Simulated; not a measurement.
# C₃H₅NO: one molecule under many settings

Aim: run C₃H₅NO under a spread of inputs, and see what each costs and gives.

Computed with an electronic-structure code, Gaussian basis. Level: the settings change from run to run.

## Step 1: The molecule

An earlier PBE0-D4 in a triple-zeta def2 set relaxation fixed the geometry.

SMILES `NC1(O)C=C1`, 10 atoms, charge 0, spin multiplicity 1.

Atoms are counted from 1 here; the program's logs count them from 0.

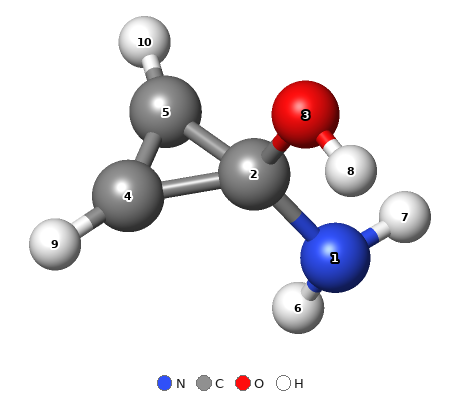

The structure; nitrogen blue, carbon grey, oxygen red, hydrogen white; atoms are numbered from 1 in the order of the file.

## Step 2: wB97M-V/6-31G*

Options: coordinates scaled by 1.05, relativity set to none.

File in.yaml:

```yaml
crystal:
  periodic: [false, false, false]
  atoms:
    - {symbol: N, position_ang: [-1.023555, -0.157237, -1.020360]}
    - {symbol: C, position_ang: [0.061843, -0.260484, 0.022008]}
    - {symbol: O, position_ang: [0.458558, -1.666944, 0.159549]}
    - {symbol: C, position_ang: [0.114608, 0.695263, 1.234691]}
    - {symbol: C, position_ang: [1.136372, 0.804350, 0.330119]}
    - {symbol: H, position_ang: [-1.399894, 0.833372, -1.078551]}
    - {symbol: H, position_ang: [-0.646092, -0.429991, -1.977822]}
    - {symbol: H, position_ang: [-0.391971, -2.208116, 0.073130]}
    - {symbol: H, position_ang: [-0.339813, 1.039340, 2.214618]}
    - {symbol: H, position_ang: [2.117201, 1.296686, 0.045767]}
basis:
  gaussian: {orbitals: "6-31G*"}
hamiltonian: {xc: {name: wB97M-V}, pseudopotentials: {relativity: none}}
```

The run is started by

```
$ dft run in.yaml --threads 2 --pin off --events-out ev --progress --plain --max-ram 4352MiB
```

What it wrote, shortened:

```text
Functional definition: wB97M-V
  name "wB97M-V"
  cite "Mardirossian & Head-Gordon, J. Chem. Phys. 144, 214110 (2016) doi:10.1063/1.4952647"
  cite "Becke, J. Chem. Phys. 107, 8554 (1997) doi:10.1063/1.475007"
  cite "Vydrov & Van Voorhis, J. Chem. Phys. 133, 244103 (2010) doi:10.1063/1.3521275"
  # Of w^i u^j: cxij and so on, Table III.
[...]
  gx(w, u) = 1 - cx + cx01*u + cx10*w
  gss(w, u) = css00 + css04*u^4 + css10*w + css20*w^2 + css43*w^4*u^3
  gos(w, u) = cos00 + cos10*w + (cos20 + cos21*u)*w^2 + (cos60 + cos61*u)*w^6
[...]
      + integral(e_c_pw_mod_opposite_spin*gos(b97_w_opposite, b97_u_opposite)) + vv10(b, c)
1028 factors; their error is unknown
215 factors; integrals over basis functions are off by at most 5.1e-6 eV
[...]
mean field -6723.23798907 eV, -247.0744389240 hartree, gradient 3.9e-5 eV, S^2 0.000000; 0 other end points of the search recorded, 0 dependent functions left out
reference -6723.23801706 eV, -247.0744399524 hartree; 19, 19 occupied and 66, 66 virtual orbitals, 1028 factors
Total energy: -6723.23801706 eV, -247.0744399524 hartree
```

Wall time 3.4 s (2 threads of AMD EPYC 7B13, shared host).

## Step 3: r2SCAN50/def2-TZVPD

Options: atoms shaken by 0.03 Å.

File in.yaml:

```yaml
crystal:
  periodic: [false, false, false]
  atoms:
    - {symbol: N, position_ang: [-0.973895, -0.184199, -0.937359]}
    - {symbol: C, position_ang: [0.061937, -0.267772, 0.022252]}
    - {symbol: O, position_ang: [0.363220, -1.595441, 0.103493]}
    - {symbol: C, position_ang: [0.084172, 0.644459, 1.192353]}
    - {symbol: C, position_ang: [1.056941, 0.723483, 0.268916]}
    - {symbol: H, position_ang: [-1.305828, 0.797830, -1.068112]}
    - {symbol: H, position_ang: [-0.587808, -0.389287, -1.907313]}
    - {symbol: H, position_ang: [-0.408100, -2.063194, 0.104937]}
    - {symbol: H, position_ang: [-0.382831, 0.994669, 2.049206]}
    - {symbol: H, position_ang: [2.041564, 1.224414, 0.034685]}
basis:
  gaussian: {orbitals: def2-TZVPD}
hamiltonian: {xc: {name: r2SCAN50}}
output: {forces: true}
```

Launched as before.

What it wrote, shortened:

```text
Functional definition: r2SCAN50
  name "r2SCAN50"
  cite "Bursch, Neugebauer, Ehlert & Grimme, J. Chem. Phys. 156, 134105 (2022) doi:10.1063/5.0086040"
  cite "Furness, Kaplan, Ning, Perdew & Sun, J. Phys. Chem. Lett. 11, 8208 (2020) doi:10.1021/acs.jpclett.0c02405"
  cite "Furness, Kaplan, Ning, Perdew & Sun, J. Phys. Chem. Lett. 11, 9248 (2020) doi:10.1021/acs.jpclett.0c03077"
  parent r2scan
[...]
1342 factors; their error is unknown
[...]
mean field -6723.64074404 eV, -247.0892398963 hartree, gradient 7.3e-5 eV, S^2 0.000000; 0 other end points of the search recorded, 0 dependent functions left out
[...]
reference -6723.64075326 eV, -247.0892402350 hartree; 19, 19 occupied and 214, 214 virtual orbitals, 1342 factors
Total energy: -6723.64075326 eV, -247.0892402350 hartree
Atom 0 at    -0.973895    -0.184199    -0.937359 Å, force    -0.467484     1.962015    -3.299611 eV/Å
Atom 1 at     0.061937    -0.267772     0.022252 Å, force    -0.996678    -0.087926     0.173159 eV/Å
Atom 2 at     0.363220    -1.595441     0.103493 Å, force     3.533097     0.953588     0.569600 eV/Å
Atom 3 at     0.084172     0.644459     1.192353 Å, force     2.716222    -0.644525    -3.886403 eV/Å
Atom 4 at     1.056941     0.723483     0.268916 Å, force     0.334320     1.379306     2.485462 eV/Å
Atom 5 at    -1.305828     0.797830    -1.068112 Å, force     0.448813    -1.490046     0.621866 eV/Å
Atom 6 at    -0.587808    -0.389287    -1.907313 Å, force    -0.671661    -0.026829     2.046404 eV/Å
Atom 7 at    -0.408100    -2.063194     0.104937 Å, force    -2.762724    -1.611298    -0.072295 eV/Å
Atom 8 at    -0.382831     0.994669     2.049206 Å, force    -0.465206     0.430617     1.202315 eV/Å
Atom 9 at     2.041564     1.224414     0.034685 Å, force    -1.668699    -0.864903     0.159505 eV/Å
Dipole moment:    -0.082538     0.367110    -0.077739 e Å
```

Wall time 8.5 s (2 threads of AMD EPYC 7B13, shared host); peak memory 0.64 GiB.

Largest force 4.785 eV/Å, dipole 1.85 D.

## Step 4: r2SCAN50/cc-pVDZ

Options: unrestricted orbitals, density fitting with def2-universal-jkfit, finite nuclei, D3(BJ) dispersion.

File in.yaml:

```yaml
crystal:
  periodic: [false, false, false]
  atoms:
    - {symbol: N, position_ang: [-0.974815, -0.149750, -0.971771]}
    - {symbol: C, position_ang: [0.058898, -0.248080, 0.020960]}
    - {symbol: O, position_ang: [0.436722, -1.587566, 0.151952]}
    - {symbol: C, position_ang: [0.109150, 0.662155, 1.175896]}
    - {symbol: C, position_ang: [1.082259, 0.766047, 0.314399]}
    - {symbol: H, position_ang: [-1.333232, 0.793687, -1.027192]}
    - {symbol: H, position_ang: [-0.615326, -0.409516, -1.883640]}
    - {symbol: H, position_ang: [-0.373306, -2.102967, 0.069648]}
    - {symbol: H, position_ang: [-0.323632, 0.989848, 2.109160]}
    - {symbol: H, position_ang: [2.016382, 1.234939, 0.043588]}
basis:
  gaussian: {orbitals: cc-pVDZ, fitting: {mean_field: def2-universal-jkfit}, nuclear_model: gaussian}
magnetization: {spin_polarized: true, initial_magnetization: 0}
hamiltonian: {xc: {name: r2SCAN50}, dispersion: d3bj}
```

Launched as before.

What it wrote, shortened:

```text
Warning: the engine holds no damping parameters fitted to this dispersion correction and functional, so the run takes those fitted to r2scan50 beside the three-body term, which d3bj leaves out (hamiltonian.dispersion, under Limitations)
Functional definition: r2SCAN50
  name "r2SCAN50"
  cite "Bursch, Neugebauer, Ehlert & Grimme, J. Chem. Phys. 156, 134105 (2022) doi:10.1063/5.0086040"
  cite "Furness, Kaplan, Ning, Perdew & Sun, J. Phys. Chem. Lett. 11, 8208 (2020) doi:10.1021/acs.jpclett.0c02405"
  cite "Furness, Kaplan, Ning, Perdew & Sun, J. Phys. Chem. Lett. 11, 9248 (2020) doi:10.1021/acs.jpclett.0c03077"
  parent r2scan
[...]
469 factors; integrals over basis functions are off by at most 2.1e-1 eV
[...]
mean field -6721.83484697 eV, -247.0228744030 hartree, gradient 1.7e-5 eV, S^2 0.000000; 0 other end points of the search recorded, 0 dependent functions left out
reference -6721.83485261 eV, -247.0228746102 hartree; 19, 19 occupied and 76, 76 virtual orbitals, 469 factors
Total energy: -6721.89589429 eV, -247.0251178506 hartree
```

Wall time 3 s (2 threads of AMD EPYC 7B13, shared host).

⟨S²⟩ 0.000.

## Step 5: PBE/def2-mTZVPP

Options: density fitting with def2-universal-jkfit.

Edit in.yaml of step 4 so:

```diff
@@ -14,4 +14,4 @@
 basis:
-  gaussian: {orbitals: cc-pVDZ, fitting: {mean_field: def2-universal-jkfit}, nuclear_model: gaussian}
-magnetization: {spin_polarized: true, initial_magnetization: 0}
-hamiltonian: {xc: {name: r2SCAN50}, dispersion: d3bj}
+  gaussian: {orbitals: def2-mTZVPP, fitting: {mean_field: def2-universal-jkfit}}
+hamiltonian: {xc: {name: PBE}}
+output: {forces: true}
```

The command is unchanged.

What it wrote, shortened:

```text
Functional definition: PBE
  name "PBE"
  cite "Perdew, Burke & Ernzerhof, Phys. Rev. Lett. 77, 3865 (1996) doi:10.1103/PhysRevLett.77.3865"
  parent pbe
[...]
469 factors; integrals over basis functions are off by at most 8.8e-1 eV
[...]
mean field -6721.20205816 eV, -246.9996198430 hartree, gradient 5.1e-5 eV, S^2 0.000000; 0 other end points of the search recorded, 0 dependent functions left out
[...]
reference -6721.20208781 eV, -246.9996209327 hartree; 19, 19 occupied and 111, 111 virtual orbitals, 469 factors
Total energy: -6721.20208781 eV, -246.9996209327 hartree
Atom 0 at    -0.974815    -0.149750    -0.971771 Å, force    -0.382163    -0.232170     0.078306 eV/Å
Atom 1 at     0.058898    -0.248080     0.020960 Å, force    -0.124022     0.100165    -0.117149 eV/Å
Atom 2 at     0.436722    -1.587566     0.151952 Å, force     0.728195    -0.363429     0.134783 eV/Å
Atom 3 at     0.109150     0.662155     1.175896 Å, force    -0.438982     0.113103     0.555696 eV/Å
Atom 4 at     1.082259     0.766047     0.314399 Å, force     0.590103     0.190688    -0.342797 eV/Å
Atom 5 at    -1.333232     0.793687    -1.027192 Å, force    -0.154290     0.397622    -0.056597 eV/Å
Atom 6 at    -0.615326    -0.409516    -1.883640 Å, force     0.140285    -0.085932    -0.384757 eV/Å
Atom 7 at    -0.373306    -2.102967     0.069648 Å, force    -0.498341    -0.335178    -0.050646 eV/Å
Atom 8 at    -0.323632     0.989848     2.109160 Å, force    -0.104366     0.091875     0.242283 eV/Å
Atom 9 at     2.016382     1.234939     0.043588 Å, force     0.243580     0.123256    -0.059122 eV/Å
Dipole moment:    -0.118684     0.309187    -0.123786 e Å
```

Wall time 1.3 s (2 threads of AMD EPYC 7B13, shared host).

Largest force 0.825 eV/Å, dipole 1.70 D.

## Step 6: SVWN5/cc-pVTZ-DK

Options: the search for lower states set to full.

Edit in.yaml of step 5 so:

```diff
@@ -14,4 +14,5 @@
 basis:
-  gaussian: {orbitals: def2-mTZVPP, fitting: {mean_field: def2-universal-jkfit}}
-hamiltonian: {xc: {name: PBE}}
+  gaussian: {orbitals: cc-pVTZ-DK}
+hamiltonian: {xc: {name: SVWN5}}
+scf: {lower_state_search: full}
 output: {forces: true}
```

Launched as before.

What it wrote, shortened:

```text
Functional definition: SVWN5
  name "SVWN5"
  cite "Dirac, Proc. Camb. Phil. Soc. 26, 376 (1930) doi:10.1017/S0305004100016108"
  cite "Slater, Phys. Rev. 81, 385 (1951) doi:10.1103/PhysRev.81.385"
  cite "Vosko, Wilk & Nusair, Can. J. Phys. 58, 1200 (1980) doi:10.1139/p80-159"
[...]
1140 factors; their error is unknown
[...]
mean field -6676.97562322 eV, -245.3743283367 hartree, gradient 1.2e-5 eV, S^2 0.000000; 0 other end points of the search recorded, 0 dependent functions left out
[...]
reference -6676.97565494 eV, -245.3743295025 hartree; 19, 19 occupied and 201, 201 virtual orbitals, 1140 factors
Total energy: -6676.97565494 eV, -245.3743295025 hartree
Relativity: scalar
Atom 0 at    -0.974815    -0.149750    -0.971771 Å, force     0.231464    -0.300743     0.620801 eV/Å
Atom 1 at     0.058898    -0.248080     0.020960 Å, force    -0.133405    -0.190193    -0.138759 eV/Å
Atom 2 at     0.436722    -1.587566     0.151952 Å, force     0.535207     0.554754     0.058241 eV/Å
Atom 3 at     0.109150     0.662155     1.175896 Å, force    -0.068724    -0.143315    -0.170086 eV/Å
Atom 4 at     1.082259     0.766047     0.314399 Å, force    -0.144859    -0.182410    -0.103743 eV/Å
Atom 5 at    -1.333232     0.793687    -1.027192 Å, force    -0.191592     0.436168    -0.000970 eV/Å
Atom 6 at    -0.615326    -0.409516    -1.883640 Å, force     0.161833    -0.156491    -0.398557 eV/Å
Atom 7 at    -0.373306    -2.102967     0.069648 Å, force    -0.563666    -0.287729    -0.094420 eV/Å
Atom 8 at    -0.323632     0.989848     2.109160 Å, force    -0.127516     0.116490     0.298126 eV/Å
Atom 9 at     2.016382     1.234939     0.043588 Å, force     0.301258     0.153470    -0.070633 eV/Å
Dipole moment:    -0.124579     0.302770    -0.127672 e Å
```

Run time: 2.1 s. Hardware: 2 threads of AMD EPYC 7B13, shared host.

Largest force 0.773 eV/Å, dipole 1.69 D.

(Part 1 of 2 ends here.)
